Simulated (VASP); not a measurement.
# Interstitial O in GePt, part 5 of 6

Aim: the formation energy and local structure of interstitial O in GePt. The start is a cell from a database of measured crystal structures.

VASP 6.6.1, plane waves and PAW; the level of theory is named at each step.

So far. Step 7 (Going on with the relaxation): The start already met the threshold, so nothing moved. Step 7 (Going on with the relaxation): Energy at zero smearing: -6.96479 eV.

**8. The defect cell**

This step: PBEsol; plane waves and PAW (Pt, Ge, O) (VASP 6.6.1).

System of this step: Ge16Pt16O. The cell holds 33 atoms: 16 Pt, 16 Ge and 1 O. Its edges and angles: a = 9.167 Å, b = 9.167 Å, c = 9.167 Å, α = 102.7°, β = 132.3°, γ = 96.1°. It derives from GePt. Nearest the centre at fractional (0.583, 0.333, 0.500): O33 at 0.00 Å, Ge25 at 2.05 Å, Ge29 at 2.16 Å, Ge31 at 2.16 Å, Pt9 at 2.21 Å, Pt5 at 2.43 Å, Pt7 at 2.43 Å, Ge20 at 2.49 Å.

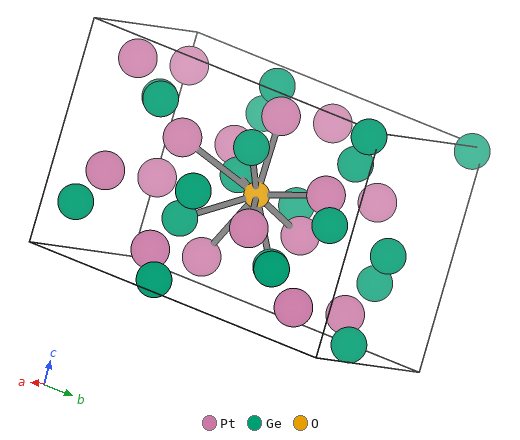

The cell of this step (platinum pink, germanium teal, oxygen orange). Some periodic images of atoms are drawn too.

The host is treated as a metal, since its gap is under 0.3 eV or closed. The run keeps 2 symmetry operations, which cuts the number of k-points but bars distortions that break them. The atoms relax at the host's fixed cell.

The input, INCAR:

```
SYSTEM = Ge16Pt16O
PREC = Normal
ENCUT = 400
EDIFF = 1E-05
NELM = 120
ISMEAR = 1
SIGMA = 0.2
LREAL = Auto
ALGO = Fast
GGA = PS
NBANDS = 140
LASPH = .TRUE.
LORBIT = 11
LWAVE = .FALSE.
LCHARG = .TRUE.
KPAR = 4
IBRION = 2
NSW = 50
ISIF = 2
EDIFFG = -0.03
POTIM = 0.4
MAXMIX = 40
ISYM = 2
```

The input, POSCAR:

```
Ge16Pt16O
1.0
   -5.7228035426      3.7092622332      6.1261694956
    5.7228035426     -3.7092622332      6.1261694956
    5.7228035426      3.7092622332     -6.1261694956
Pt Ge O
16 16 1
Direct
    0.7791277800      0.4044051000      0.3752773100
    0.2791277800      0.9044051000      0.3752773100
    0.2791277800      0.4044051000      0.8752773100
    0.7791277800      0.9044051000      0.8752773100
    0.2791277800      0.4038504700      0.3747226900
    0.7791277800      0.9038504700      0.3747226900
    0.7791277800      0.4038504700      0.8747226900
    0.2791277800      0.9038504700      0.8747226900
    0.7208722200      0.5961495300      0.6252773100
    0.2208722200      0.0961495300      0.6252773100
    0.2208722200      0.5961495300      0.1252773100
    0.7208722200      0.0961495300      0.1252773100
    0.2208722200      0.5955949000      0.6247226900
    0.7208722200      0.0955949000      0.6247226900
    0.7208722200      0.5955949000      0.1247226900
    0.2208722200      0.0955949000      0.1247226900
    0.5809206800      0.6133881200      0.7824674400
    0.0809206800      0.1133881200      0.7824674400
    0.0809206800      0.6133881200      0.2824674400
    0.5809206800      0.1133881200      0.2824674400
    0.5809206800      0.7984532400      0.4675325600
    0.0809206800      0.2984532400      0.4675325600
    0.0809206800      0.7984532400      0.9675325600
    0.5809206800      0.2984532400      0.9675325600
    0.4190793200      0.2015467600      0.5324674400
    0.9190793200      0.7015467600      0.5324674400
    0.9190793200      0.2015467600      0.0324674400
    0.4190793200      0.7015467600      0.0324674400
    0.4190793200      0.3866118800      0.2175325600
    0.9190793200      0.8866118800      0.2175325600
    0.9190793200      0.3866118800      0.7175325600
    0.4190793200      0.8866118800      0.7175325600
    0.5833333300      0.3333333300      0.5000000000
```

The input, KPOINTS:

```
Automatic mesh
0
Gamma
4 4 4
0 0 0
```

Potentials, in the order of the species: Pt, Ge and O (PBE family, release 64).

On the command line:

```
mpirun -np 4 vasp_std
```

The program printed:

```text
[banner, memory and clock lines left out]
running    4 mpi-ranks, on    1 nodes
 distrk:  each k-point on    1 cores,    4 groups
 distr:  one band on    1 cores,    1 groups

 POSCAR found type information on POSCAR PtGeO
 POSCAR found :  3 types and      33 ions
 [... a notice as in an earlier step ...]

 LDA part: xc-table for (Slater+PW92), standard interpolation
 POSCAR, INCAR and KPOINTS ok, starting setup
 FFT: planning ... GRIDC
 FFT: planning ... GRID_SOFT
 FFT: planning ... GRID
 WAVECAR not read
 entering main loop
       N       E                     dE             d eps       ncg     rms          rms(c)
DAV:   1     0.109019238779E+04    0.10902E+04   -0.91721E+04  6720   0.122E+03
DAV:   2    -0.139099167411E+03   -0.12293E+04   -0.11712E+04  7508   0.265E+02
DAV:   3    -0.217434246240E+03   -0.78335E+02   -0.75687E+02  7984   0.587E+01
DAV:   4    -0.219664613609E+03   -0.22304E+01   -0.22016E+01  7856   0.978E+00
DAV:   5    -0.219729001780E+03   -0.64388E-01   -0.64230E-01  8224   0.145E+00    0.447E+01
RMM:   6    -0.212304217383E+03    0.74248E+01   -0.50697E+01  6720   0.165E+01    0.270E+01
RMM:   7    -0.211906944940E+03    0.39727E+00   -0.17770E+01  6729   0.877E+00    0.155E+01
RMM:   8    -0.209186868491E+03    0.27201E+01   -0.23220E+00  6720   0.314E+00    0.663E+00
RMM:   9    -0.209036937545E+03    0.14993E+00   -0.26727E+00  6981   0.287E+00    0.344E+00
RMM:  10    -0.208931462123E+03    0.10548E+00   -0.30445E-01  6731   0.120E+00    0.146E+00
RMM:  11    -0.208924962482E+03    0.64996E-02   -0.19687E-01  6815   0.846E-01    0.821E-01
RMM:  12    -0.208915735726E+03    0.92268E-02   -0.21492E-02  6864   0.281E-01    0.390E-01
RMM:  13    -0.208914031643E+03    0.17041E-02   -0.12983E-02  7028   0.194E-01    0.872E-02
RMM:  14    -0.208914104875E+03   -0.73231E-04   -0.17462E-03  7161   0.684E-02    0.641E-02
RMM:  15    -0.208914141006E+03   -0.36131E-04   -0.83641E-04  7107   0.461E-02    0.451E-02
RMM:  16    -0.208914107230E+03    0.33777E-04   -0.14929E-04  6391   0.238E-02    0.770E-03
RMM:  17    -0.208914110480E+03   -0.32499E-05   -0.39634E-05  4615   0.926E-03
   1 F= -.20891411E+03 E0= -.20891318E+03  d E =-.208914E+03
 curvature:   0.00 expect dE= 0.000E+00 dE for cont linesearch  0.000E+00
 trial: gam= 0.00000 g(F)=  0.570E+00 g(S)=  0.000E+00 ort = 0.000E+00 (trialstep = 0.100E+01)
 search vector abs. value=  0.570E+00
 bond charge predicted
       N       E                     dE             d eps       ncg     rms          rms(c)
DAV:   1    -0.209145758887E+03   -0.23165E+00   -0.11687E+02  6752   0.235E+01    0.197E+00
RMM:   2    -0.209379085217E+03   -0.23333E+00   -0.18998E+00  6720   0.390E+00    0.265E+00
RMM:   3    -0.209313971813E+03    0.65113E-01   -0.27165E-01  6771   0.142E+00    0.102E+00
RMM:   4    -0.209313543894E+03    0.42792E-03   -0.61176E-02  6868   0.612E-01    0.732E-01
RMM:   5    -0.209309261708E+03    0.42822E-02   -0.28605E-02  6858   0.380E-01    0.178E-01
RMM:   6    -0.209309509400E+03   -0.24769E-03   -0.63309E-03  7235   0.152E-01    0.828E-02
RMM:   7    -0.209309529243E+03   -0.19842E-04   -0.13334E-03  6972   0.798E-02    0.547E-02
RMM:   8    -0.209309578440E+03   -0.49197E-04   -0.34635E-04  7414   0.373E-02    0.498E-02
RMM:   9    -0.209309546113E+03    0.32327E-04   -0.14208E-04  6479   0.236E-02    0.871E-03
RMM:  10    -0.209309550175E+03   -0.40625E-05   -0.45110E-05  4738   0.112E-02
   2 F= -.20930955E+03 E0= -.20930758E+03  d E =-.395440E+00
[... from here on, the cycles between the ionic steps are left out ...]
   3 F= -.20939061E+03 E0= -.20938806E+03  d E =-.476496E+00
   4 F= -.20947849E+03 E0= -.20947537E+03  d E =-.878810E-01
   5 F= -.20951668E+03 E0= -.20951305E+03  d E =-.126076E+00
   6 F= -.20955007E+03 E0= -.20954644E+03  d E =-.333888E-01
   7 F= -.20956629E+03 E0= -.20956276E+03  d E =-.496109E-01
   8 F= -.20956744E+03 E0= -.20956395E+03  d E =-.507527E-01
   9 F= -.20959337E+03 E0= -.20959014E+03  d E =-.259316E-01
  10 F= -.20959902E+03 E0= -.20959608E+03  d E =-.315844E-01
  11 F= -.20961916E+03 E0= -.20961668E+03  d E =-.201364E-01
  12 F= -.20962172E+03 E0= -.20961945E+03  d E =-.227034E-01
  13 F= -.20963852E+03 E0= -.20963651E+03  d E =-.167989E-01
  14 F= -.20964628E+03 E0= -.20964455E+03  d E =-.245580E-01
  15 F= -.20965656E+03 E0= -.20965485E+03  d E =-.102766E-01
  16 F= -.20965686E+03 E0= -.20965516E+03  d E =-.105816E-01
  17 F= -.20966126E+03 E0= -.20965957E+03  d E =-.439455E-02
  18 F= -.20966133E+03 E0= -.20965965E+03  d E =-.446601E-02
  19 F= -.20966326E+03 E0= -.20966154E+03  d E =-.193028E-02
  20 F= -.20966348E+03 E0= -.20966175E+03  d E =-.215022E-02
  21 F= -.20966486E+03 E0= -.20966308E+03  d E =-.137747E-02
  22 F= -.20966505E+03 E0= -.20966326E+03  d E =-.157414E-02
 curvature:  -2.29 expect dE=-0.105E-02 dE for cont linesearch -0.105E-04
 trial: gam= 0.69185 g(F)=  0.459E-03 g(S)=  0.000E+00 ort = 0.768E-04 (trialstep = 0.240E+01)
 search vector abs. value=  0.118E-02
 bond charge predicted
       N       E                     dE             d eps       ncg     rms          rms(c)
DAV:   1    -0.209664597005E+03    0.45239E-03   -0.88422E-01  6728   0.221E+00    0.112E-01
RMM:   2    -0.209665833920E+03   -0.12369E-02   -0.12467E-02  6720   0.323E-01    0.592E-02
RMM:   3    -0.209665961576E+03   -0.12766E-03   -0.17800E-03  6875   0.115E-01    0.312E-02
RMM:   4    -0.209665990364E+03   -0.28787E-04   -0.43511E-04  7186   0.470E-02    0.209E-02
RMM:   5    -0.209665996690E+03   -0.63261E-05   -0.97382E-05  6464   0.242E-02
  23 F= -.20966600E+03 E0= -.20966418E+03  d E =-.943172E-03
 trial-energy change:   -0.000943  1 .order   -0.000715   -0.001228   -0.000203
 step:   2.5935(harm=  2.8730)  dis= 0.00771  next Energy=  -209.666005 (dE=-0.951E-03)
 reached required accuracy - stopping structural energy minimisation
```

Wall time 34 min (4 MPI ranks of Intel Xeon 6975P-C (Granite Rapids), shared host); peak memory 3.5 GiB; 2.3 h of CPU time.

From OUTCAR (step 8):

```text
   k-points           NKPTS =     24   k-points in BZ     NKDIM =     24   number of bands    NBANDS=    140

   NELECT =     230.0000    total number of electrons

 E-fermi :   8.7127

 k-point     1 :       0.0000    0.0000    0.0000
  band No.  band energies     occupation
    ...
    110       7.5263      2.00000
    111       7.6795      2.00000
    112       7.9247      2.00000
    113       8.1251      2.00026
    114       8.1580      2.00063
    115       9.2616     -0.00073
    116       9.3296     -0.00012
    117       9.3396     -0.00009
    118       9.3642     -0.00004
    119       9.4075     -0.00001
    ...

  Total       11.1038087      7.9338679      8.0810436      0.0000000      0.0000000      0.4401051
  in kB       34.2008720     24.4371285     24.8904447      0.0000000      0.0000000      1.3555689
  external PRESSURE =      27.8428150 kB  Pullay stress =       0.0000000 kB

 POSITION                                       TOTAL-FORCE (eV/Angst)
 -----------------------------------------------------------------------------------
     -0.03384      2.78195      5.00522         0.000273      0.000000      0.009110
      5.81221     -0.92732      5.05636        -0.001766      0.000000     -0.016894
      5.64356      2.78195     -1.17646        -0.003893      0.000000     -0.005507
      5.67133      2.78195      4.88376         0.000712      0.000000     -0.010853
      2.96979      0.69556      1.76097         0.002925      0.004929      0.005077
      2.82900      0.90012      8.01464        -0.004209      0.002136     -0.001972
      2.96979      4.86834      1.76097         0.002925     -0.004929      0.005077
      8.55180      0.95451      1.88847        -0.004209     -0.002136     -0.001972
      2.97087      2.78195      4.44326         0.007851     -0.000000     -0.013558
      2.88245      2.78195     -1.90750        -0.004001      0.000000      0.001744
      2.77157     -0.92732      4.22329        -0.007337     -0.000000      0.008088
     -2.92216      2.78195      4.19080        -0.001347      0.000000      0.002224
      5.73668      0.92356      1.20427         0.011681      0.006277     -0.004134
     -0.03549      4.71039      1.14442         0.006167     -0.012416     -0.000544
      0.01387      0.93107      7.33044         0.011681     -0.006277     -0.004134
     -0.03549      0.85351      1.14442         0.006167      0.012416     -0.000544
      4.60616      2.78195      2.49716         0.009452      0.000000     -0.002944
      4.61896      2.78195     -3.62285        -0.004255      0.000000      0.016056
      4.74772     -0.92732      2.63269        -0.014252      0.000000      0.012678
     -1.08790      2.78195      2.50532        -0.011169      0.000000     -0.013192
      3.88963      0.83395      5.61098         0.001280      0.001909     -0.001393
      3.94181      0.89583     -0.58039        -0.006479      0.007808     -0.014247
      9.61244      1.02068     -0.51519         0.001280     -0.001909     -0.001393
      3.94181      4.66806     -0.58039        -0.006479     -0.007808     -0.014247
[...]
-----------------------------------------------------------------------------------
    total drift:                               -0.060787     -0.000067      0.022798

  FREE ENERGIE OF THE ION-ELECTRON SYSTEM (eV)
  ---------------------------------------------------
  free  energy   TOTEN  =      -209.6659966897 eV

  energy  without entropy=     -209.6605425947  energy(sigma->0) =     -209.66417866

[... 5 parts as in an earlier step ...]

[... 12 further parts left out ...]
```

The run keeps the 2 symmetry operations of its start, so it cannot find a distortion of lower symmetry.

The steps of the relaxation (22 of 23):

```csv
step,energy less that of the first step (eV),largest force (eV/Å)
1,0.0000,1.8682
2,-0.3954,0.7614
3,-0.4765,0.6413
4,-0.5644,0.3647
5,-0.6026,0.3970
6,-0.6360,0.2018
7,-0.6522,0.2795
8,-0.6533,0.3410
9,-0.6793,0.2001
10,-0.6849,0.2354
11,-0.7050,0.1811
13,-0.7244,0.1546
14,-0.7322,0.1964
15,-0.7424,0.0986
16,-0.7428,0.1216
17,-0.7471,0.0493
18,-0.7472,0.0680
19,-0.7491,0.0457
20,-0.7494,0.0539
21,-0.7507,0.0369
22,-0.7509,0.0363
23,-0.7519,0.0219
```

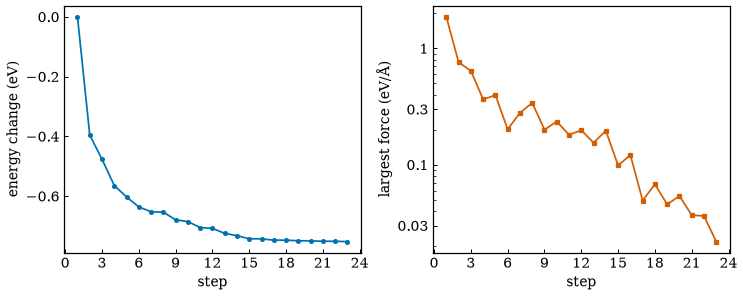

Energy and largest force along the relaxation.

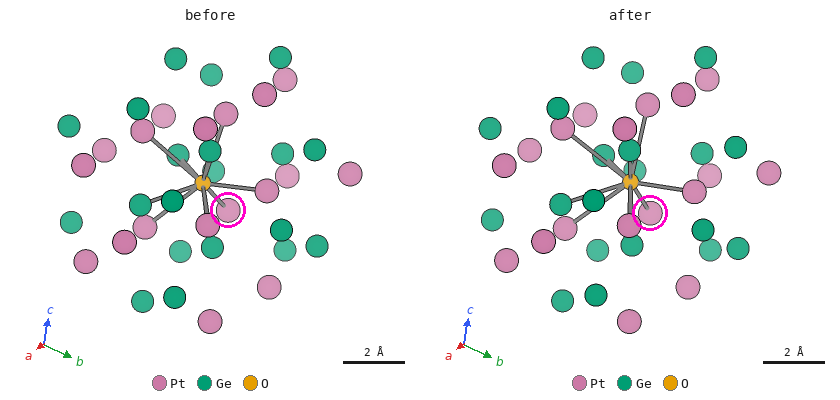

Before and after: the atoms that start within 5 Å of the centre. Pt5, which moves most, is ringed if it is among them.

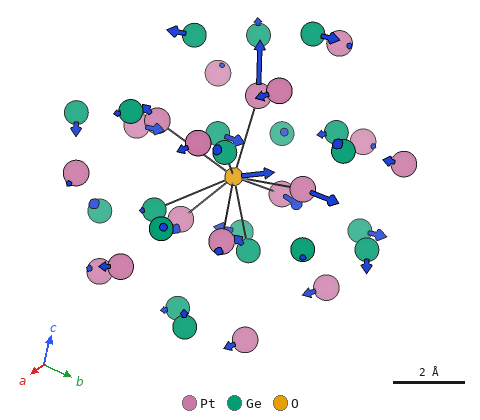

Displacements in the relaxation near the centre, exaggerated; the longest in the cell stands for 0.29 Å.

The atoms that moved most (Å):

```csv
atom,dx,dy,dz,length
Pt5,0.112,-0.232,-0.127,0.287
Pt7,0.112,0.232,-0.127,0.287
Pt9,0.106,0.000,0.206,0.231
O33,0.194,0.000,0.096,0.216
Ge25,0.075,0.000,0.137,0.157
Ge27,-0.088,0.000,-0.106,0.138
Ge19,0.084,0.000,0.110,0.138
Pt2,0.086,0.000,0.105,0.136
```

The relaxed structure:

```xyz
33
Lattice="-5.7228 3.7093 6.1262 5.7228 -3.7093 6.1262 5.7228 3.7093 -6.1262" Properties=species:S:1:pos:R:3 pbc="T T T"
Pt   -0.0338    2.7819    5.0052
Pt    5.8122   -0.9273    5.0564
Pt    5.6436    2.7819   -1.1765
Pt    5.6713    2.7819    4.8838
Pt    2.9698    0.6956    1.7610
Pt    2.8290    0.9001    8.0146
Pt    2.9698    4.8683    1.7610
Pt    8.5518    0.9545    1.8885
Pt    2.9709    2.7819    4.4433
Pt    2.8824    2.7819   -1.9075
Pt    2.7716   -0.9273    4.2233
Pt   -2.9222    2.7819    4.1908
Pt    5.7367    0.9236    1.2043
Pt   -0.0355    4.7104    1.1444
Pt    0.0139    0.9311    7.3304
Pt   -0.0355    0.8535    1.1444
Ge    4.6062    2.7819    2.4972
Ge    4.6190    2.7819   -3.6229
Ge    4.7477   -0.9273    2.6327
Ge   -1.0879    2.7819    2.5053
Ge    3.8896    0.8340    5.6110
Ge    3.9418    0.8958   -0.5804
Ge    9.6124    1.0207   -0.5152
Ge    3.9418    4.6681   -0.5804
Ge    1.8777    2.7819    0.6774
Ge    1.7876    2.7819    6.7013
Ge   -4.0089    2.7819    6.5598
Ge    1.7329   -0.9273    6.6531
Ge    1.0414    0.9569    3.5223
Ge    1.0547    0.9410    9.7491
Ge    1.0414    4.6069    3.5223
Ge    6.7775    0.9136    3.6229
O     1.6246    2.7819    2.6483
```

This step gave:

```yaml
electronic_cycles: 171
electrons: 230
free_energy_toten: -209.6660 eV
energy_at_zero_smearing: -209.6642 eV
fermi_energy: 8.713 eV
```

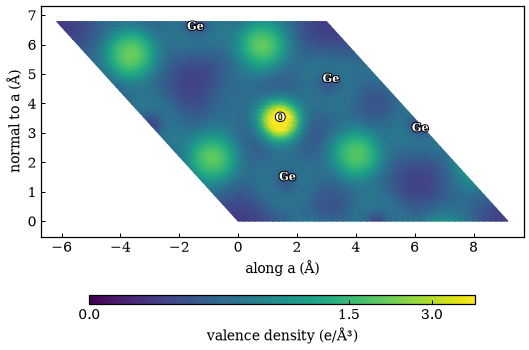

Valence density in the ac plane at fractional y = 0.333, through the centre, with atoms of Ge and O within 0.45 Å of it. It is the smooth field of the valence electrons, not physical close to the nuclei. The colour scale is stretched toward low values.

The run ended after 23 ionic steps, 0.752 eV below its first step, once the forces on the free atoms met EDIFFG = -0.03.

After the relaxation O has moved 0.22 Å from its start, and its nearest atoms are 3 Ge and 1 Pt at 1.99 to 2.24 Å.

**9. Formation energies**

This step: point defect, PBEsol; plane waves and PAW (VASP 6.6.1).

This step runs nothing: it gathers the runs above.

This step gave:

```yaml
formation_energy_of_the_neutral_defect: 1.689 eV
host_formation_enthalpy: -0.5155 eV/atom
```

Formation energy:

```csv
formation energy (eV),largest move (Å)
1.689,0.2871
```

The formation energy is the energy of the relaxed defect cell less that of the perfect cell, with each removed atom booked to its reference and each added atom taken from it.

References, in eV an atom: O -5.138 (O2 molecule), Ge -4.893 (crystal Fd-3m) and Pt -6.965 (crystal Fm-3m). They were run at the supercell's cutoff and functional, without U, and count both elements from their own phases.

[end of part 5 of 6]

[Lines on the potential files, build, host, timing and source positions are cut from VASP's logs without a mark.]

[Logs are printed without paths, hosts, clocks, repeated set-up lines and the standing remarks that a program may print on its own settings, such as how far it seeks lower states.]

[Hosts, paths, dates, database ids (printed as entryN), source tags and the programs' standing remarks are cut or masked in the printed files.]

[Runs that stopped without an error message from VASP are left out.]

[In band tables of VASP the shares of atoms and orbitals are scaled to a sum of 1 inside the atoms' spheres.]
